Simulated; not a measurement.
SnO: single-point calculation

The run: single-point calculation of SnO (P4/nmm, 8 atoms in the cell). Method and program: DFT PBE, scalar-relativistic, plane waves, PAW, no spin polarisation.

The structure derives from a Materials Project entry. It belongs to a series of runs on one base structure; here: band edges sought over the zone.

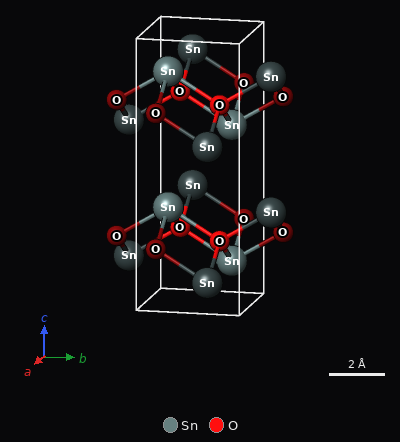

*The structure as given in the input (ball-and-stick view of the cell of the calculation, seen slightly off an axis; neighbours outside the cell are drawn fainter).*

Key numbers:

```json
{"quantity": "outcome", "value": "converged"}
{"quantity": "space group (tolerance 0.01 Å)", "value": "P4/nmm (129)"}
{"quantity": "electrons treated", "value": "80"}
{"quantity": "free energy", "value": "−26366.8105 eV"}
{"quantity": "Fermi energy", "value": "8.952 eV"}
{"quantity": "gap on the k-point mesh", "value": "0.52 eV"}
{"quantity": "gap on the band path", "value": "0.52 eV"}
{"quantity": "pressure", "value": "−0.02 GPa"}
{"quantity": "largest force (length of the vector)", "value": "under 0.001 eV/Å"}
{"quantity": "hardware", "value": "2 threads of Intel Xeon @ 2.50GHz (Skylake/Cascade Lake), 189 GiB of memory available, shared host"}
{"quantity": "wall time", "value": "68 s (CPU time 2.2 min)"}
{"quantity": "peak memory", "value": "0.74 GiB"}
```

Input:
```yaml
crystal:
  lattice:
    - [2.7349848559, -2.7349691163, 0.0]
    - [2.7349848559, 2.7349691163, 0.0]
    - [0.0, 0.0, 10.170968092]
  atoms:
    - { symbol: Sn, position: [0.7500305448, 0.2499694552, 0.8640168211] }
    - { symbol: Sn, position: [0.2499694552, 0.7500305448, 0.1359831789] }
    - { symbol: Sn, position: [0.7499694552, 0.2500305448, 0.3640168211] }
    - { symbol: Sn, position: [0.2500305448, 0.7499694552, 0.6359831789] }
    - { symbol: O, position: [0.2499620156, 0.2500379844, 0.25] }
    - { symbol: O, position: [0.7500379844, 0.7499620156, 0.75] }
    - { symbol: O, position: [0.2500379844, 0.2499620156, 0.75] }
    - { symbol: O, position: [0.7499620156, 0.7500379844, 0.25] }
basis:
  ecutwfc: 420
kpoints:
  mp_grid: { grid: [10, 10, 4] }
  band_path: { path: [VBM, CBM], npoints: 2 }
hamiltonian:
  xc: pbe
scf:
  occupations: { method: gaussian, width: 0.02 }
output:
  forces: true
  stress: true
  eigenvalues: true
checkpoint:
  read: start.run
  write: ck
  compress: false
  write_wavefunctions: false
  write_every: 100000
```

Launched with:
```bash
dft run input.yaml --threads 2 --pin off --max-ram 5120MiB --backend cpu --events-out ev --progress --plain --runs-dir out
```

Log:
```
Engine: dft, x86_64-unknown-linux-gnu
Pseudopotentials: kind: paw
Pseudopotential: Sn, paw, valence charge 14, recommended cutoff 420 eV (normal), Sn.paw
Pseudopotential: O, paw, valence charge 6, recommended cutoff 420 eV (normal), O.paw
Functional definition: PBE
  parameter kappa = 0.804
  parameter beta = 0.06672455060314922
  exchange = pbe_x(kappa = kappa, mu = beta*pi^2/3)
  correlation = pbe_c(beta = beta)
Crystal: 8 atoms, lattice volume = 152.160 Å³
Basis set: ecut = 420 eV, 3009 PW (Γ), exchange–correlation on 54×54×144 points (8 copies of the dense FFT grid, shifted against one another)
Bands: 48, of which v1, the nominal top of the filled ones, is band 40 counted from 1 (39 counted from 0)
Symmetry: 8 space group operations
Space group: Cmce (ITA 64), of the structure as read, at distance tolerance 5.3e-5 Å
k-points: 93 of 400
Non-local potential: Sn, projectors of the file, l = 0: 2, l = 1: 2, l = 2: 2, l = 3: 2
Non-local potential: O, projectors of the file, l = 0: 2, l = 1: 2, l = 2: 1
PAW form: soft (Blöchl's): semilocal exchange-correlation on the pseudo side does not see the compensation charge
PAW one-centre angular grid: Sn, 590 points (default); XC on 64 Gauss nodes
PAW one-centre angular grid: O, 110 points (default); XC on 64 Gauss nodes
Initial density: read from a saved state, or passed on in memory by an earlier SCF of this step, an earlier step, the calling program or the single point that the run made first
Initial wavefunctions: pseudopotential atomic-orbital guess
Functional: x = pbe(κ = 0.804, μ = 0.2195149727645171), c = pbe(β = 0.06672455060314922)
iter 1 solved again at ethr=1.04e-7 eV; its pass at ethr=3.10e-3 eV (dr2=8.34e-5 eV) is discarded
SCF iter   1: F=—  HF=-26366.810480 eV  |F-HF|=—  |Δ(HF+E_count)|=         —  Δρ=1.52e-6  dr2=4.55e-9  ethr=1.04e-7  ⟨swp⟩=3.4  Hψ=29048  notcnv=0
eigensolver tolerance schedule: the retry pair's looser diagonalisation over-reported the residual by 18335.91 of it (diagonalisation noise at 1.61 of the residual, at the tolerance the schedule requests for it); recorded, not acted on — ethr = c·dr2/N_el stays at c = 1.0e-1
preconditioner: auto → Resta (q_TF=auto, 2.451 Å⁻¹)  ε∞=3.3  [insulator: Δε(μ)=0.519 eV  Ē_g=17.867 eV  σ=0.020 eV  W_gap=1.00  n_scr=38 (ndim 8)  ℏωp=26.9 eV  f_vac=0.033  D(μ)=0.00/eV (n_scr^D=0)  ε∞_Penn≈3.3]
SCF iter   2: F=-26366.810480 eV  HF=-26366.810480 eV  |F-HF|=6.43e-9  |Δ(HF+E_count)|=   4.79e-8  Δρ=2.20e-6  dr2=7.10e-9  ethr=5.68e-12  ⟨swp⟩=7.3  Hψ=19791  notcnv=0
SCF 1 converged in 2 iterations: F = -26366.810480 eV  dr2 = 7.10e-9
  greatest PAW one-centre occupation: 0.993 electrons in one spin orbital (limit 2), on the Sn atom at site 1 (counted from 0), in its partial waves of l = 2
NSCF: frozen V_eff on 52 k-points
NSCF: frozen V_eff on 52 k-points
NSCF: frozen V_eff on 52 k-points
NSCF: frozen V_eff on 52 k-points
NSCF: frozen V_eff on 32 k-points
NSCF: frozen V_eff on 9 k-points
NSCF: frozen V_eff on 24 k-points
NSCF: frozen V_eff on 9 k-points
NSCF: frozen V_eff on 18 k-points
NSCF: frozen V_eff on 18 k-points
NSCF: frozen V_eff on 4 k-points
NSCF: frozen V_eff on 11 k-points
NSCF: frozen V_eff on 5 k-points
NSCF: frozen V_eff on 3 k-points
SCF converged after 2 iterations
Free energy (F): -26366.810480 eV
Harris-Foulkes:  -26366.810480 eV  (|F-HF|=6.43e-9)
Internal energy: -26366.810480 eV  (E = F + TS)
E sigma→0 (E₀):  -26366.810480 eV
Fermi energy:    8.952426 eV
--- Per-component energies (eV) ---
  E_band       = -449.309971
  E_kinetic    = 1443.386011
  E_local      = -5823.368117  (includes V_loc(G=0)·N_el)
  E_nonlocal   = 63.533174
  E_hartree    = 3093.861888
  E_xc         = -1824.832686
  E_vxc        = -759.539897  (∫ρ·V_xc dr)
  E_paw        = -17176.033661  (= ΣΔE_a)
  E_vpaw       = -1561.051112  (= ΣTr[D̂ρ^β])
  E_aug_tail   = 0.009502  (compensation charges beyond the density's cutoff)
  E_ewald      = -6143.366592
  E_smearing   = -0.000000  (= −TS)
  E_closure    = 0.000000  (closes the sum)
  Σ components = -26366.810480   (vs F -26366.810480, Δ=0.00e0)
--- Forces (eV/Å), atoms counted from 1 ---
  atom   1  Sn     0.00000000    -0.00005452     0.00036161
  atom   2  Sn     0.00000000     0.00005452    -0.00036161
  atom   3  Sn     0.00000000     0.00005452     0.00036161
  atom   4  Sn     0.00000000    -0.00005452    -0.00036161
  atom   5  O      0.00000000    -0.00018613     0.00000000
  atom   6  O      0.00000000     0.00018613     0.00000000
  atom   7  O      0.00000000     0.00018613    -0.00000000
  atom   8  O      0.00000000    -0.00018613    -0.00000000
  max |Σ_I F_I| component: 2.71e-20 eV/Å
--- Stress (GPa, compression-positive) ---
       -0.011338       0.000000       0.000000
        0.000000      -0.010476       0.000000
        0.000000       0.000000      -0.044649
  P = ⅓ Tr σ = -0.0222 GPa (-0.222 kbar)
--- Band table (eV; the first three rows and the last of 93) ---
  k-point 0: bands = ["-13.0506", "-13.0418", "-12.6974", "-12.6886", "-12.6770", "-12.6770", "-12.6576", "-12.6576", "-12.6537", "-12.6454", "-12.6314", "-12.6196", "-12.6192", "-12.6108", "-12.6057", "-12.5990", "-12.5989", "-12.5945", "-12.5780", "-12.5780", "-10.9883", "-10.9670", "-8.6132", "-8.6129", "0.1481", "1.3296", "2.5045", "2.8900", "2.8900", "2.9654", "2.9654", "5.2649", "5.5002", "5.5484", "5.8107", "5.8108", "5.8244", "5.8244", "6.7469", "8.6934", "10.4659", "10.6229", "12.0234", "12.0234", "12.4559", "12.7535", "13.6219", "13.6219"]
  k-point 1: bands = ["-13.0493", "-13.0431", "-12.6961", "-12.6898", "-12.6747", "-12.6747", "-12.6612", "-12.6612", "-12.6527", "-12.6469", "-12.6302", "-12.6222", "-12.6176", "-12.6118", "-12.6032", "-12.5957", "-12.5951", "-12.5951", "-12.5805", "-12.5805", "-10.9852", "-10.9702", "-8.6132", "-8.6130", "0.2539", "1.0099", "2.9008", "2.9009", "2.9541", "2.9541", "2.9619", "4.7196", "5.5072", "5.5411", "5.8129", "5.8129", "5.8227", "5.8228", "7.2508", "8.5246", "10.4313", "10.5176", "12.1532", "12.1532", "12.5826", "12.8343", "13.1035", "13.1035"]
  k-point 2: bands = ["-13.0462", "-13.0462", "-12.6929", "-12.6929", "-12.6686", "-12.6686", "-12.6686", "-12.6686", "-12.6501", "-12.6501", "-12.6268", "-12.6268", "-12.6145", "-12.6145", "-12.5989", "-12.5989", "-12.5872", "-12.5872", "-12.5872", "-12.5872", "-10.9777", "-10.9777", "-8.6131", "-8.6131", "0.5596", "0.5596", "2.9273", "2.9273", "2.9273", "2.9273", "3.8130", "3.8130", "5.5241", "5.5241", "5.8182", "5.8182", "5.8183", "5.8183", "8.0032", "8.0032", "10.4114", "10.4114", "12.5288", "12.5288", "12.5288", "12.5288", "12.8071", "12.8071"]
  k-point 92: bands = ["-12.9724", "-12.9724", "-12.9724", "-12.9724", "-12.6663", "-12.6663", "-12.6663", "-12.6663", "-12.6345", "-12.6345", "-12.6345", "-12.6345", "-12.5796", "-12.5796", "-12.5796", "-12.5796", "-12.5706", "-12.5706", "-12.5706", "-12.5706", "-9.4519", "-9.4519", "-9.4519", "-9.4519", "0.1295", "0.1295", "0.1296", "0.1296", "3.7790", "3.7790", "3.7790", "3.7790", "6.4647", "6.4647", "6.4647", "6.4647", "6.6227", "6.6227", "6.6228", "6.6228", "9.9530", "9.9530", "9.9530", "9.9530", "13.7914", "13.7914", "13.7915", "13.7915"]
```

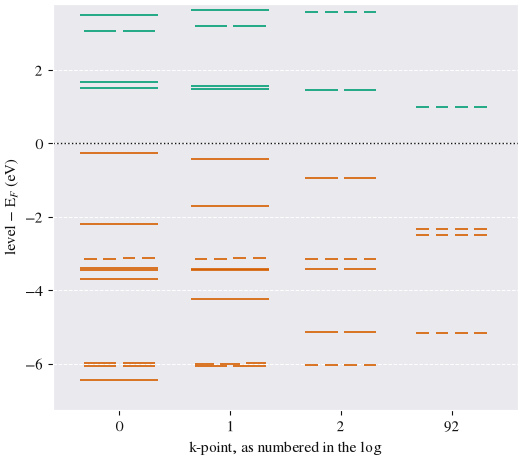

*Kohn–Sham levels near the Fermi level (dotted) at the few k-points that the log prints; levels within 0.02 eV of each other stand side by side.*

Among these points the highest filled and lowest empty levels are 1.26 eV apart; the gap on the full mesh, 0.52 eV, has an edge at a point that isn't printed.
